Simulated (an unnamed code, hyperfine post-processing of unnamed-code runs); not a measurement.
# Hyperfine shifts in LiMnPO4 from spin-polarised DFT, part 2 of 2

Wanted: contact shifts and dipolar anisotropies of 7Li, 31P and 17O in paramagnetic LiMnPO4 at 298 K.

DFT, PBEsol+U, plane-wave PAW, default files, collinear spin, scalar-relativistic.

So far: The starting structure; The ferromagnetic state.

### 3. Reversing single moments

Above the ordering point the moments are not free: their couplings set the Weiss constant, which scales every shift. Reversing one ion measures these couplings, and shows at once how much of each shift that ion sends.

Input file input.yaml:

```yaml
crystal:
  lattice:
    - [8.8184327317, 0.0, 0.0]
    - [0.0, 5.246141, 0.0]
    - [-2.7504096661, 0.0, 8.0421389546]
  atoms:
    - { symbol: Mn, position: [0.7373523652, 0.8177053311, 0.8417623834], spin: -4.1 }
    - { symbol: Mn, position: [0.2517781289, 0.6799964998, 0.4842948424], spin: 4.1 }
    - { symbol: Mn, position: [0.7373523652, 0.1822946689, 0.3417623834], spin: 4.1 }
    - { symbol: Mn, position: [0.2517781289, 0.3200035002, 0.9842948424], spin: 4.1 }
    - { symbol: P, position: [0.369897102, 0.8094028689, 0.8580425836] }
    - { symbol: P, position: [0.8638133565, 0.3085932083, 0.7355877593] }
    - { symbol: P, position: [0.369897102, 0.1905971311, 0.3580425836] }
    - { symbol: P, position: [0.8638133565, 0.6914067917, 0.2355877593] }
    - { symbol: O, position: [0.0103440034, 0.2517218362, 0.8906862107] }
    - { symbol: O, position: [0.3973971107, 0.0999920221, 0.8879873567] }
    - { symbol: O, position: [0.5104381662, 0.689465635, 0.8096362967] }
    - { symbol: O, position: [0.2153129921, 0.7555842922, 0.7106768068] }
    - { symbol: O, position: [0.7136561718, 0.1993135101, 0.7710094521] }
    - { symbol: O, position: [0.8432397118, 0.5994854977, 0.7028101314] }
    - { symbol: O, position: [0.3554224791, 0.3218052439, 0.5158855403] }
    - { symbol: O, position: [0.0103440034, 0.7482781638, 0.3906862107] }
    - { symbol: O, position: [0.3973971107, 0.9000079779, 0.3879873567] }
    - { symbol: O, position: [0.8865214328, 0.1691324144, 0.5840819151] }
    - { symbol: O, position: [0.5104381662, 0.310534365, 0.3096362967] }
    - { symbol: O, position: [0.2153129921, 0.2444157078, 0.2106768068] }
    - { symbol: O, position: [0.7136561718, 0.8006864899, 0.2710094521] }
    - { symbol: O, position: [0.8432397118, 0.4005145023, 0.2028101314] }
    - { symbol: O, position: [0.3554224791, 0.6781947561, 0.0158855403] }
    - { symbol: O, position: [0.8865214328, 0.8308675856, 0.0840819151] }
    - { symbol: Li, position: [0.498982644, 0.313917647, 0.748727382] }
    - { symbol: Li, position: [0.9846433354, 0.8198185443, 0.6126113394] }
    - { symbol: Li, position: [0.498982644, 0.686082353, 0.248727382] }
    - { symbol: Li, position: [0.9846433354, 0.1801814557, 0.1126113394] }
magnetization:
  spin_polarized: true
kpoints:
  mp_grid: { grid: [3, 5, 3] }
scf:
  lower_state_search: "off"
  occupations: { method: fermi_dirac, width: 0.02 }
hamiltonian:
  xc: pbesol
  hubbard: [{ species: Mn, l: d, u_eff: 3.9 }]
output:
  efg:
    contact_densities: true
    quadrupole_moments_barn: { Mn: 0.33, O: -0.02558, Li: -0.0401 }
  forces: false
```

Run with:

```bash
dft run input.yaml --threads 4 --pin off --max-ram 16384MiB --backend cpu --events-out ev --progress --plain --runs-dir out
```

Output:

```text
[a pick of lines, long numbers rounded; other set-up, energy and force rows are left out]
[...]
atom   1  Mn V_zz =    +1.471058   η = 0.3700   by run symmetry: allowed   C_q = +11.7381 MHz
[...]
atom   2  Mn V_zz =    +4.461980   η = 0.7071   by run symmetry: allowed   C_q = +35.6038 MHz
[...]
atom   3  Mn V_zz =    +1.471782   η = 0.3708   by run symmetry: allowed   C_q = +11.7439 MHz
[...]
atom   4  Mn V_zz =    +4.460672   η = 0.7069   by run symmetry: allowed   C_q = +35.5933 MHz
[...]
atom   5  P  V_zz =    +0.669059   η = 0.6098   by run symmetry: allowed
[...]
atom   6  P  V_zz =    -0.588458   η = 0.8428   by run symmetry: allowed
[...]
atom   7  P  V_zz =    +0.666904   η = 0.6158   by run symmetry: allowed
[...]
atom   8  P  V_zz =    -0.587772   η = 0.8405   by run symmetry: allowed
[...]
atom   9  O  V_zz =    +8.941865   η = 0.2507   by run symmetry: allowed   C_q = -5.5307 MHz
[...]
atom  14  O  V_zz =    +8.715407   η = 0.4681   by run symmetry: allowed   C_q = -5.3907 MHz
[...]
atom  15  O  V_zz =    +8.478343   η = 0.4549   by run symmetry: allowed   C_q = -5.2440 MHz
[...]
atom  16  O  V_zz =    +8.944074   η = 0.2511   by run symmetry: allowed   C_q = -5.5321 MHz
[...]
atom  21  O  V_zz =    +8.436442   η = 0.5359   by run symmetry: allowed   C_q = -5.2181 MHz
[...]
atom  22  O  V_zz =    +8.717726   η = 0.4680   by run symmetry: allowed   C_q = -5.3921 MHz
[...]
atom  23  O  V_zz =    +8.473537   η = 0.4551   by run symmetry: allowed   C_q = -5.2411 MHz
[...]
atom  24  O  V_zz =    +8.739974   η = 0.3681   by run symmetry: allowed   C_q = -5.4059 MHz
[...]
atom  25  Li V_zz =    +0.052968   η = 0.4316   by run symmetry: allowed   C_q = -0.0514 MHz
[...]
atom  26  Li V_zz =    +0.077704   η = 0.1910   by run symmetry: allowed   C_q = -0.0753 MHz
[...]
atom  27  Li V_zz =    +0.052913   η = 0.4319   by run symmetry: allowed   C_q = -0.0513 MHz
[...]
atom  28  Li V_zz =    +0.077716   η = 0.1900   by run symmetry: allowed   C_q = -0.0754 MHz
[...]
Occupation matrices written to <dir>
```

The job ended after 59 s (4 threads of Intel Xeon Platinum 8488C (Sapphire Rapids), shared host; peak memory 2.7 GiB).

The parallel state has -28236.5807 eV at zero smearing. Each flip reverses one ion with all its periodic images. It gives an energy and, by half the change of the contact field, the share of that set of ions in each shift at 298 K (ppm; atoms of one site can get unlike shares):

| atom reversed | energy (eV) | change (meV) | Li(1) | Li(2) | P(1) | P(2) | O(1) | O(2) | O(3) |
| --- | --- | --- | --- | --- | --- | --- | --- | --- | --- |
| Mn1 | -28236.5858 | -5.1 | 17 / 18 | 8.9 / 105 | 30 / 4670 | 4820 / 7700 | 626 / 778 | 64 / 225 | 13 / 9110 |
| Mn2 | -28236.5858 | -5.1 | -4.1 / 91 | -5.3 / 129 | 2840 / 8070 | 24 / 5610 | 51 / 11600 | 254 / 8830 | 635 / 1960 |

In mean-field theory Θ = ΔE (S + 1) / (6 S k_B), as a plain mean over the flips, not weighted by how often each ion occurs: Θ = -14 K. Couplings between an ion and its own images are missing, and in this cell images lie no farther than 1.2 times the shortest distance between magnetic ions, so couplings that may matter are lost and this Θ is not relied on. Θ = 0 is used for the shifts.

### 4. The ladder of functionals

Spin transfer to the ligands hangs on how far the functional delocalises the open shell, so other levels show how much the fields depend on it.

Contact fields (T) with all moments parallel; times on 4 threads of Intel Xeon Platinum 8488C (Sapphire Rapids), shared host. Each level takes the cutoff that its files ask for.

| level | moment (μB) | time | Li(1) | Li(2) | P(1) | P(2) | O(1) | O(2) |
| --- | --- | --- | --- | --- | --- | --- | --- | --- |
| PBEsol +U Mn 3.9 eV | 20.00 | 46 s | 0.0232 | 0.0451 | 2.97 | 3.45 | 2.48 | 1.78 |
| r2SCAN +U Mn 2 eV | 20.00 | 91 s | 0.0118 | 0.0327 | 3.08 | 3.62 | 3.57 | 2.79 |
| PBEsol | 20.00 | 44 s | 0.0377 | 0.0666 | 3.55 | 4.19 | 3.41 | 2.49 |

### 5. Shifts at temperature

The shift is δ = B · g μB (S + 1) / (3 k_B (T − Θ)) with g = 2; at 298 K and Θ = 0 K one tesla gives 5260 ppm. The anisotropy is a sum over point dipoles on the Mn ions, scaled alike; on atoms bound to Mn, spin in their own p shell adds an anisotropy that this leaves out.

| site | nucleus | δ_iso (ppm) | with the calculated Θ | reduced anisotropy (ppm) | asymmetry |
| --- | --- | --- | --- | --- | --- |
| Li(1) | 7Li | 122 | 117 | 994 | 0.59 |
| Li(2) | 7Li | 237 | 227 | 1530 | 0.82 |
| P(1) | 31P | 15600 | 14900 | -822 | 0.48 |
| P(2) | 31P | 18200 | 17300 | 665 | 0.71 |
| O(1) | 17O | 13100 | 12500 | 5910 | 0.14 |
| O(2) | 17O | 9370 | 8960 | 5480 | 0.09 |
| O(3) | 17O | 11700 | 11200 | 5630 | 0.28 |
| O(4) | 17O | 13200 | 12600 | 5070 | 0.21 |
| O(5) | 17O | 10700 | 10200 | 5520 | 0.14 |
| O(6) | 17O | 8910 | 8520 | 5170 | 0.09 |
| O(7) | 17O | 9870 | 9430 | 5390 | 0.02 |
| O(8) | 17O | 11300 | 10800 | 5270 | 0.18 |

The reduced anisotropy is δ_zz − δ_iso, with zz the principal value farthest from δ_iso. The Weiss constant adds its own doubt: exchange couplings from semilocal functionals with a U can miss even their sign, and a Θ lower by 100 K would lower every shift by 25 %.

7Li MAS at 2.35 T (38.9 MHz), 60 kHz, 298 K; contact and dipolar shift alone, no orbital or quadrupolar part; lines under 1.5 % of the strongest are left out. Lines of the NMR spectrum (strongest = 100):

| position (ppm) | label | intensity |
| --- | --- | --- |
| -1420.8 | Li(1) -1 | 3.3 |
| -1305.7 | Li(2) -1 | 7.9 |
| 122.1 | Li(1) centre | 100 |
| 237.2 | Li(2) centre | 90 |
| 1664.9 | Li(1) +1 | 3.0 |
| 1780.1 | Li(2) +1 | 7.3 |

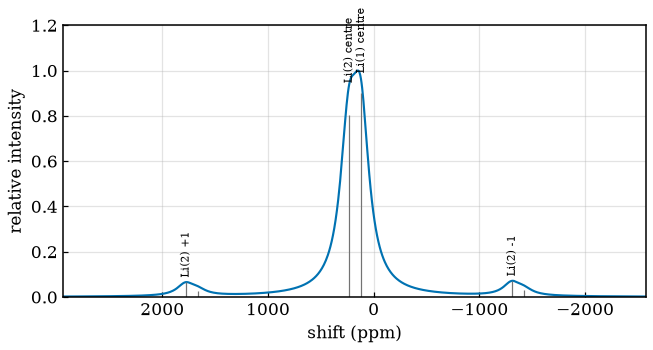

The NMR spectrum, broadened with Lorentzians of width 193 ppm; bars mark the lines.

31P MAS at 2.35 T (40.5 MHz), 60 kHz, 298 K; contact and dipolar shift alone, no orbital or quadrupolar part; lines under 1.5 % of the strongest are left out. Lines of the NMR spectrum (strongest = 100):

| position (ppm) | label | intensity |
| --- | --- | --- |
| 14141.6 | P(1) -1 | 2.1 |
| 15621.6 | P(1) centre | 99 |
| 16676.6 | P(2) -1 | 1.6 |
| 17101.6 | P(1) +1 | 2.3 |
| 18156.6 | P(2) centre | 100 |
| 19636.6 | P(2) +1 | 1.5 |

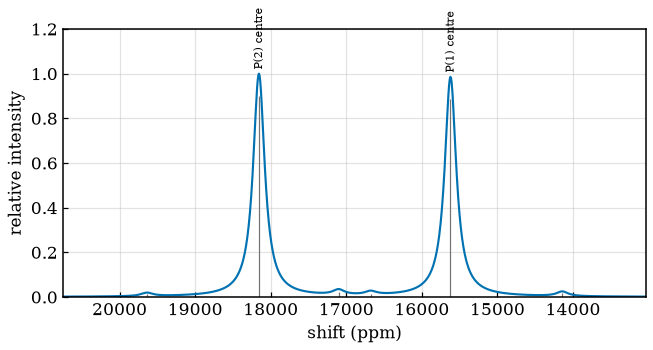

The NMR spectrum, broadened with Lorentzians of width 185 ppm; bars mark the lines.

### 6. Summary of results

```yaml
spin_of_mn: 2.50
weiss_constant_mean_field_rough_not_used: -14 K
7li_contact_shift_at_298_k_theta_0_k: 122, 237 ppm
31p_contact_shift_at_298_k_theta_0_k: 15600, 18200 ppm
17o_contact_shift_at_298_k_theta_0_k: 13100, 9370, 11700, 13200, 10700, 8910, 9870, 11300 ppm
```

**Reading.** At 298 K the Mn moments shift 7Li on Li(1) by 122 ppm, 7Li on Li(2) by 237 ppm, 31P on P(1) by 15600 ppm, 31P on P(2) by 18200 ppm, 17O on O(1) by 13100 ppm and 17O on O(2) by 9370 ppm, scaled with a pure Curie law. No measured Weiss constant is at hand, and the one from single flips is too rough to scale with, so the shifts are given for a pure Curie law; each 30 K of Θ would move them by about 10 %. The calculated Θ of -14 K would multiply them by 0.96. Over the levels shown that keep the moment, the field at Li(1) runs from 0.0118 T (r2SCAN +U Mn 2 eV) to 0.0377 T (PBEsol). 1 further run of this session (trial settings, or flips that did not finish) is not shown. All this holds only well above the ordering temperature and the strongest exchange, neither of which is computed. The orbital (chemical) shift and the pseudocontact shift from g anisotropy are not included. For anions bound to the magnetic ion the point-dipole anisotropy lacks the spin in their own p orbitals, and their lines are broad and relax fast. The dipole sum is for a spherical crystallite; bulk susceptibility, which broadens real lines, and quadrupolar couplings are left out.

[Logs are printed without paths, hosts, clocks, repeated set-up lines and the standing remarks that a program may print on its own settings, such as how far it seeks lower states.]

[Hosts, paths, dates, database ids (printed as entryN), source tags and the programs' standing remarks are cut or masked in the printed files.]
